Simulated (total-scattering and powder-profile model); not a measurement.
# Reading crystallite size from peak widths: Cs₃Sc₂Cl₉

Cs₃Sc₂Cl₉ (space group R3̄c, No. 167), with a = 12.704 Å and c = 18.109 Å. The lines were simulated for Cu Kα₁ and Kα₂ radiation with everything equal but the crystallites: large ones, ones of 50 nm and 5 nm, and ones with a microstrain of 0.4 %. The left panel shows the shape that the simulation gives one line, without its neighbours; the right one shows the widths of all lines. All widths are those of the Kα₁ line alone; the Kα₂ line beside it widens the peak that is measured.

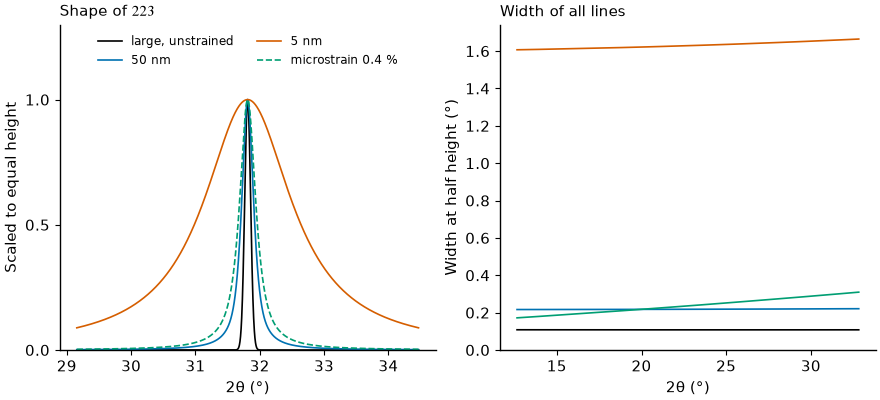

(223) at 31.8° is 0.108° wide for large, unstrained crystallites, which is the instrument's share, and 1.660° for crystallites of 5 nm. Scherrer's formula D = 0.9λ/(β cos θ), with the difference of 1.552° as β, gives 5.3 nm, close to the 5 nm put in. Microstrain, a spread of the lattice constants, broadens lines by 4ε tan θ and so acts most at high angles (0.172° to 0.310° wide over this range at 0.4 %), while the size broadens them by 1/cos θ, nearly evenly at low angles. That difference tells the two apart.
